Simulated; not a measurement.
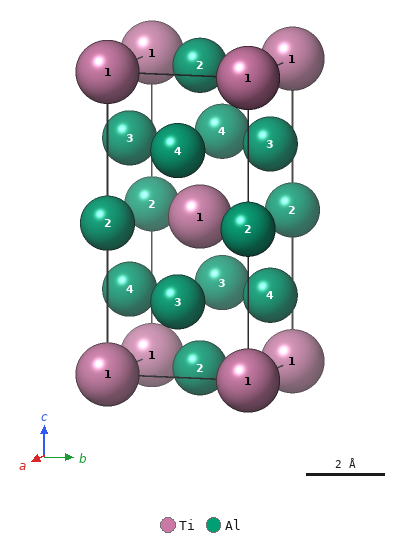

Figure 1. The structure as given in the input (spheres-only view of the cell 2 times as large as that of the calculation, set on its symmetry axes, seen slightly off an axis; atoms are numbered from 1 in the order of the input).

# Single-point calculation of TiAl3

The run: single-point calculation of TiAl3 (I4/mmm, 4 atoms in the cell). Method and program: DFT LDA, scalar-relativistic, plane waves, PAW, PAW set soft_1, no spin polarisation.

The structure derives from a Materials Project entry. Figures and captions count atoms from 1; the log counts them from 0 in places.

The input
```yaml
crystal:
  lattice:
    - [-1.9053973775, 1.9053973775, 3.9481739059]
    - [1.9053973775, -1.9053973775, 3.9481739059]
    - [1.9053973775, 1.9053973775, -3.9481739059]
  atoms:
    - { symbol: Ti, position: [0.0, 0.0, 0.0] }
    - { symbol: Al, position: [0.5, 0.5, 0.0] }
    - { symbol: Al, position: [0.75, 0.25, 0.5] }
    - { symbol: Al, position: [0.25, 0.75, 0.5] }
basis:
  ecutwfc: 520.0
kpoints:
  mp_grid: { grid: [16, 16, 16] }
hamiltonian:
  xc: lda
  pseudopotentials: { kind: paw, paw: { folder: soft_1 } }
scf:
  occupations: { method: gaussian, width: 0.15 }
output:
  forces: true
  stress: true
  eigenvalues: true
  write_density: true
  write_potential: true
  elf: true
  volumetric_format: npy
```

Launched with:
```bash
dft run input.yaml --threads 2 --pin off --max-ram 4096MiB --backend cpu --events-out ev --progress --plain --runs-dir out
```

Output
```
Warning: [file] the record states the generating functional pbe (its physics header spells it `PBE`), which answers neither for hamiltonian.xc's functional nor for the lda family's — results may be inconsistent (PPs are generated against a specific XC)
Warning: [file] the record states the generating functional pbe (its physics header spells it `PBE`), which answers neither for hamiltonian.xc's functional nor for the lda family's — results may be inconsistent (PPs are generated against a specific XC)
Engine: dft, aarch64-unknown-linux-gnu
Pseudopotentials: kind: paw
Pseudopotential: Ti, paw, valence charge 12, recommended cutoff 420 eV (normal), [file]
Pseudopotential: Al, paw, valence charge 3, recommended cutoff 420 eV (normal), [file]
Functional definition: SPW92
  exchange = slater_x
  correlation = pw_c
Crystal: 4 atoms, lattice volume = 57.336 Å³
Basis set: ecut = 520 eV, 1535 PW (Γ)
Bands: 15, of which v1, the nominal top of the filled ones, is band 11 counted from 1 (10 counted from 0)
Symmetry: 16 space group operations
Space group: I4/mmm (ITA 139), of the structure as read, at distance tolerance 3.9e-5 Å
k-points: 349 of 4096
Non-local potential: Ti, projectors of the file, l = 0: 3, l = 1: 2, l = 2: 3, l = 3: 1
Non-local potential: Al, projectors of the file, l = 0: 2, l = 1: 2, l = 2: 1
PAW form: soft (Blöchl's): semilocal exchange-correlation on the pseudo side does not see the compensation charge
PAW frozen core: Ti, regenerated for the run's functional, and the local potential with it (the file was generated under x = pbe(κ = 0.804, μ = 0.2195149727645171), c = pbe(β = 0.06672455060314922))
PAW frozen core: Al, regenerated for the run's functional, and the local potential with it (the file was generated under x = pbe(κ = 0.804, μ = 0.2195149727645171), c = pbe(β = 0.06672455060314922))
PAW one-centre angular grid: Ti, 590 points (default); XC on 64 Gauss nodes
PAW one-centre angular grid: Al, 110 points (default); XC on 64 Gauss nodes
Initial density: superposition of atomic densities (chi_scale 0.1, normalization cell, long waves kept (reshape's long-wave potential 0.00 eV rms))
Initial wavefunctions: pseudopotential atomic-orbital guess
Functional: x = slater, c = lda
SCF iter   1: F=—  HF=-3990.804212 eV  |F-HF|=—  |Δ(HF+E_count)|=         —  Δρ=3.02e-2  dr2=6.05e-1  ethr=3.10e-3  ⟨swp⟩=5.3  Hψ=27329  notcnv=0
preconditioner: auto → Kerker (q_TF=auto, 2.308 Å⁻¹)  [metal: Δε(μ)=0.004 eV  Ē_g=5.782 eV  σ=0.150 eV  W_gap=0.02  n_scr=10 (ndim 8)  ℏωp=17.7 eV  f_vac=0.000  D(μ)=2.17/eV (n_scr^D=14)]
SCF iter   2: F=—  HF=-3990.555347 eV  |F-HF|=—  |Δ(HF+E_count)|=   2.49e-1  Δρ=1.91e-2  dr2=2.71e-1  ethr=2.88e-3  ⟨swp⟩=2.0  Hψ=9265  notcnv=0  defer=1
SCF iter   3: F=—  HF=-3990.404648 eV  |F-HF|=—  |Δ(HF+E_count)|=   1.51e-1  Δρ=2.24e-3  dr2=2.75e-3  ethr=1.29e-3  ⟨swp⟩=2.8  Hψ=8900  notcnv=0  defer=2
SCF iter   4: F=—  HF=-3990.403307 eV  |F-HF|=—  |Δ(HF+E_count)|=   1.34e-3  Δρ=5.66e-4  dr2=1.37e-4  ethr=1.31e-5  ⟨swp⟩=2.5  Hψ=8809  notcnv=0  defer=2
SCF iter   5: F=—  HF=-3990.403242 eV  |F-HF|=—  |Δ(HF+E_count)|=   6.50e-5  Δρ=1.13e-4  dr2=1.00e-5  ethr=6.53e-7  ⟨swp⟩=2.0  Hψ=7813  notcnv=0  defer=2
SCF iter   6: F=—  HF=-3990.403237 eV  |F-HF|=—  |Δ(HF+E_count)|=   4.73e-6  Δρ=1.74e-5  dr2=1.45e-7  ethr=4.78e-8  ⟨swp⟩=2.1  Hψ=6384  notcnv=0  defer=4
SCF iter   7: F=-3990.403237 eV  HF=-3990.403237 eV  |F-HF|=4.24e-9  |Δ(HF+E_count)|=   2.69e-8  Δρ=3.51e-6  dr2=5.97e-9  ethr=4.76e-10  ⟨swp⟩=7.0  Hψ=29910  notcnv=0
SCF 1 converged in 7 iterations: F = -3990.403237 eV  dr2 = 5.97e-9
  greatest PAW one-centre occupation: 0.998 electrons in one spin orbital (limit 2), on the Ti atom at site 0 (counted from 0), in its partial waves of l = 0
SCF converged after 7 iterations
Free energy (F): -3990.403237 eV
Harris-Foulkes:  -3990.403237 eV  (|F-HF|=4.24e-9)
Internal energy: -3990.378929 eV  (E = F + TS)
E sigma→0 (E₀):  -3990.391083 eV
Entropy (-TS):   -0.024308 eV (-6.077 meV/atom)
Fermi energy:    10.504026 eV
--- Per-component energies (eV) ---
  E_band       = -130.864350
  E_kinetic    = 357.974623
  E_local      = -1204.048169  (includes V_loc(G=0)·N_el)
  E_nonlocal   = 99.933823
  E_hartree    = 521.069587
  E_xc         = -231.515508
  E_vxc        = -238.794865  (∫ρ·V_xc dr)
  E_paw        = -2331.273332  (= ΣΔE_a)
  E_vpaw       = -188.066521  (= ΣTr[D̂ρ^β])
  E_aug_tail   = -0.000021  (compensation charges beyond the density's cutoff)
  E_ewald      = -1203.013031
  E_core_change = 0.493100  (= ΣΔE_core)
  E_smearing   = -0.024308  (= −TS)
  E_closure    = 0.000000  (closes the sum)
  Σ components = -3990.403237   (vs F -3990.403237, Δ=0.00e0)
--- Forces (eV/Å), atoms counted from 1 ---
  atom   1  Ti    -0.00000000     0.00000000     0.00000000
  atom   2  Al     0.00000000     0.00000000    -0.00000000
  atom   3  Al     0.00000000     0.00000000     0.00000000
  atom   4  Al    -0.00000000     0.00000000     0.00000000
  max |Σ_I F_I| component: 6.94e-18 eV/Å
--- Stress (GPa, compression-positive) ---
        2.267043       0.000000       0.000000
        0.000000       2.267043       0.000000
        0.000000      -0.000000      17.622482
  P = ⅓ Tr σ = 7.3855 GPa (73.855 kbar)
--- Band table (eV; the first three rows and the last of 349) ---
  k-point 0: bands = ["-45.1356", "-21.8014", "-21.8014", "-21.7081", "-0.0652", "8.1149", "8.3980", "8.7433", "8.8817", "8.8817", "11.2362", "12.0418", "12.0418", "12.7794", "13.0605"]
  k-point 1: bands = ["-45.1355", "-21.8027", "-21.8024", "-21.7079", "0.0176", "8.1268", "8.1805", "8.6527", "8.6609", "9.1545", "10.7918", "12.1466", "12.2335", "12.6259", "13.3176"]
  k-point 2: bands = ["-45.1352", "-21.8063", "-21.8054", "-21.7076", "0.2642", "7.7387", "8.1241", "8.3658", "8.4590", "9.5209", "9.9622", "12.3835", "12.3924", "12.4508", "13.8018"]
  k-point 348: bands = ["-45.1354", "-21.8021", "-21.8021", "-21.7152", "1.9548", "2.7057", "7.9824", "9.1672", "9.1672", "10.1841", "11.1492", "11.1492", "11.4612", "13.8246", "15.7724"]
```

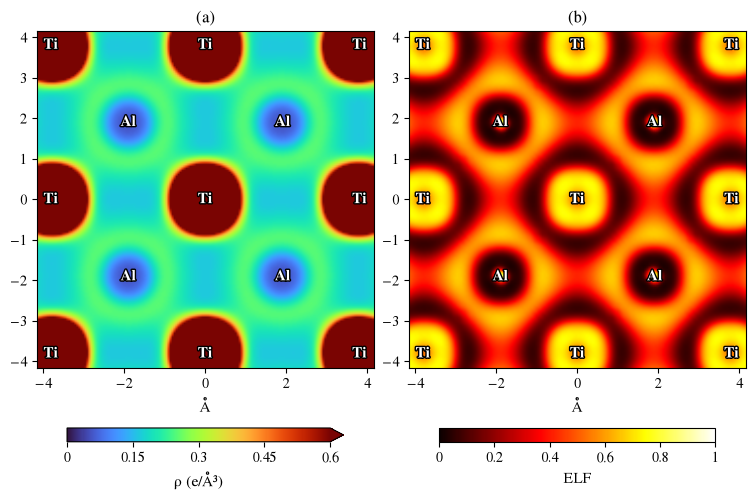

Figure 2. (a) valence electron density; (b) ELF on the (001) plane of the conventional cell. The section cuts through Ti and Al sites. Ti–Al (2.69 Å): ρ at the midpoint is about 0.24 e/Å³; the ELF is about 0.35 at the midpoint (no shared electron pair). Away from the nuclei the density in this plane falls to 0.16 e/Å³ at its lowest. The strong features right at Ti lie inside the PAW spheres (semicore, d or f shells) and say nothing about bonding. In a PAW calculation such maps are meaningful between the atoms, not at the nuclei.

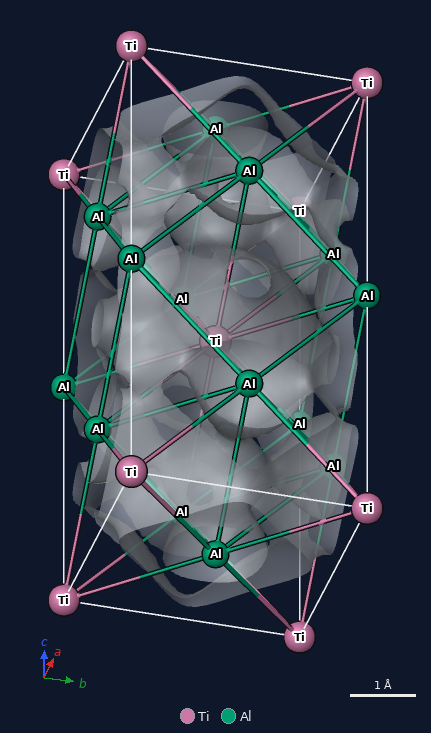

Figure 3. Isosurface of the ELF at 0.5 (grey), seen at an oblique angle. Only the valence region is drawn (cores and ρ < 0.01 e/Å³ removed). Sticks mark near contacts. The outline is the cell set on symmetry axes. The ELF exceeds this value in one network that runs through the whole crystal, counted in one cell of 8 atoms.  Values along the shortest contacts: Ti–Al (2.69 Å): the ELF is about 0.35 at the midpoint (no localised pair between them). Al–Al (2.69 Å): the ELF peaks at about 0.70 between the atoms.

Results in brief

- outcome: converged
- space group (tolerance 0.01 Å): I4/mmm (139)
- electrons treated: 21
- free energy: −3990.4032 eV
- Fermi energy: 10.504 eV
- gap on the k-point mesh: none (metallic)
- pressure: 7.39 GPa
- largest force (length of the vector): under 0.001 eV/Å
- hardware: 2 threads of Arm Neoverse N1, 98 GiB of memory available, shared host
- wall time: 27 s (CPU time 52 s)
- peak memory: 0.58 GiB

Notes

Warnings of the run: the PAW datasets were made with another functional.
